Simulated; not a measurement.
# Run report: CH$_{7}$NO$_{2}$Si, single-point calculation

System: CH$_{7}$NO$_{2}$Si.
Method: RKS PBE0-D4/def2-TZVPP.

The geometry is the product side of a reaction. The reaction was set up to form C2–H4 and to break Si1–C2 and N3–H4 (atoms counted from 1 in the order of the input); sticks are drawn by distance alone. The geometry comes from this level: PBE0-D4/def2-TZVP.

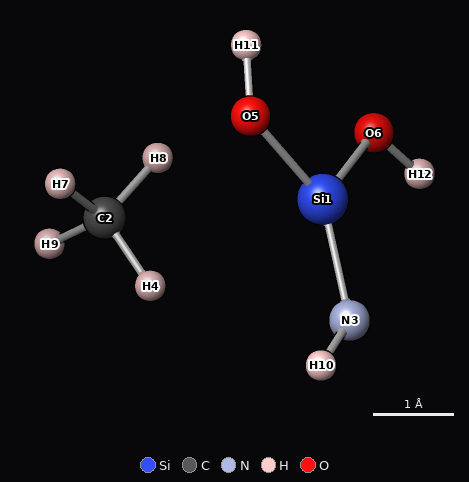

*The input geometry (ball-and-stick view, seen at a tilt; atoms are numbered from 1 in the order of the input).*

Bond lengths as drawn: C–H 1.09 Å, H–N 1.01 Å, H–O 0.96 Å, N–Si 1.58 Å and O–Si 1.62 Å.

Input:
```yaml
crystal:
  periodic: [false, false, false]
  atoms:
    - {symbol: Si, position_ang: [-0.961489, 1.024977, 0.158589]}
    - {symbol: C, position_ang: [1.426301, -1.320234, -0.309911]}
    - {symbol: N, position_ang: [-1.221404, 1.468662, -1.331920]}
    - {symbol: H, position_ang: [0.938687, -0.774122, -1.119806]}
    - {symbol: O, position_ang: [0.048839, 1.553796, 1.307524]}
    - {symbol: O, position_ang: [-1.824158, -0.174758, 0.830882]}
    - {symbol: H, position_ang: [2.106517, -0.654704, 0.221117]}
    - {symbol: H, position_ang: [0.677282, -1.710189, 0.380418]}
    - {symbol: H, position_ang: [1.988607, -2.152618, -0.732579]}
    - {symbol: H, position_ang: [-0.727140, 2.212577, -1.798016]}
    - {symbol: H, position_ang: [0.022492, 1.094786, 2.151134]}
    - {symbol: H, position_ang: [-2.474433, -0.568275, 0.242567]}
basis:
  gaussian: {orbitals: def2-TZVPP}
hamiltonian: {xc: pbe0, dispersion: d4}
output: {orbitals: {seedname: orbitals}}
```

Machine: 8 threads of Intel Xeon @ 2.50GHz, 31 GiB of memory available, shared host.

Run as:
```bash
dft run in.yaml --threads 8 --pin off --events-out ev --progress --plain --max-ram 19148MiB
```

Output:
```
Functional definition: PBE0
  name "PBE0"
  cite "Adamo & Barone, J. Chem. Phys. 110, 6158 (1999) doi:10.1063/1.478522"
  cite "Perdew, Burke & Ernzerhof, Phys. Rev. Lett. 77, 3865 (1996) doi:10.1103/PhysRevLett.77.3865"
  parent pbe
  parameter a = 0.25
  parameter kappa = 0.804
  parameter beta = 0.06672455060314922
  exchange = (1 - a)*pbe_x(kappa = kappa, mu = beta*pi^2/3) + a*exact_x
  correlation = pbe_c(beta = beta)
1341 factors; their error is unknown
mean field evaluation 1: about -14588.9541 eV, gradient 1.0e2 eV
mean field evaluation 2: about -14562.1014 eV, gradient 1.4e2 eV
mean field evaluation 4: about -14607.2722 eV, gradient 9.2e0 eV
mean field evaluation 8: about -14607.4027 eV, gradient 1.7e-1 eV
mean field evaluation 16: about -14607.4276 eV, gradient 1.7e-4 eV
mean field -14607.42762437 eV, -536.8130639255 hartree, gradient 6.3e-5 eV, S^2 0.000000; 0 other end points of the search recorded, 0 dependent functions left out
reference -14607.42765702 eV, -536.8130651252 hartree; 25, 25 occupied and 239, 239 virtual orbitals, 1341 factors
Total energy: -14607.61431614 eV, -536.8199247214 hartree
```

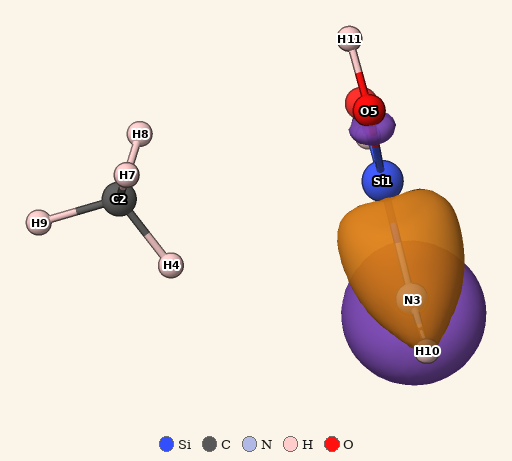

*The HOMO−1 at ±0.2 Å⁻³ᐟ² (orange and purple are the two phases), seen face on.*

Its energy is −7.57 eV.

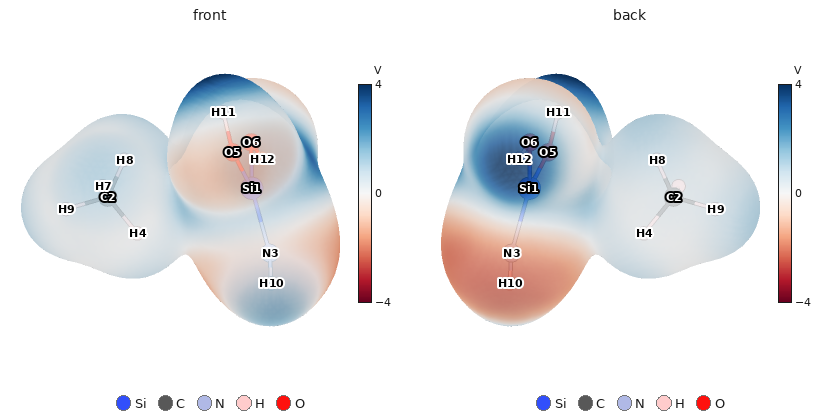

*The electrostatic potential painted on the density surface at 0.004 e/bohr³, seen face on and from behind; the colour scale runs from red (negative) to blue (positive).*

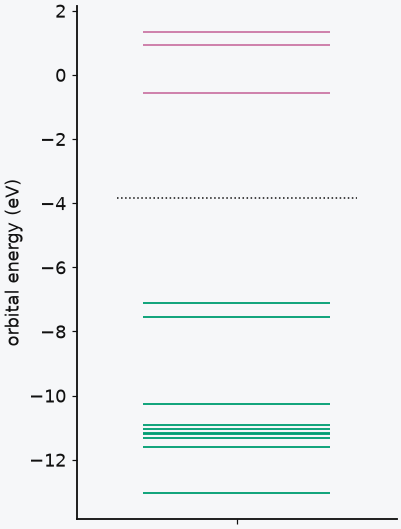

*Orbital energies near the frontier; the dotted line parts filled from empty levels, and levels within 0.02 eV of each other stand side by side.*

Highest filled −7.13 eV, lowest empty −0.56 eV, 6.57 eV apart.

Results in brief:

```json
{"quantity": "outcome", "value": "converged"}
{"quantity": "total energy", "value": "−14607.6143 eV"}
{"quantity": "mean-field energy", "value": "−14607.4277 eV"}
{"quantity": "dispersion energy", "value": "−0.1867 eV"}
{"quantity": "SCF solution under orbital rotations", "value": "stable"}
{"quantity": "HOMO", "value": "−7.13 eV"}
{"quantity": "LUMO", "value": "−0.56 eV"}
{"quantity": "wall time", "value": "2 s (CPU time 12 s)"}
{"quantity": "peak memory", "value": "0.65 GiB"}
```
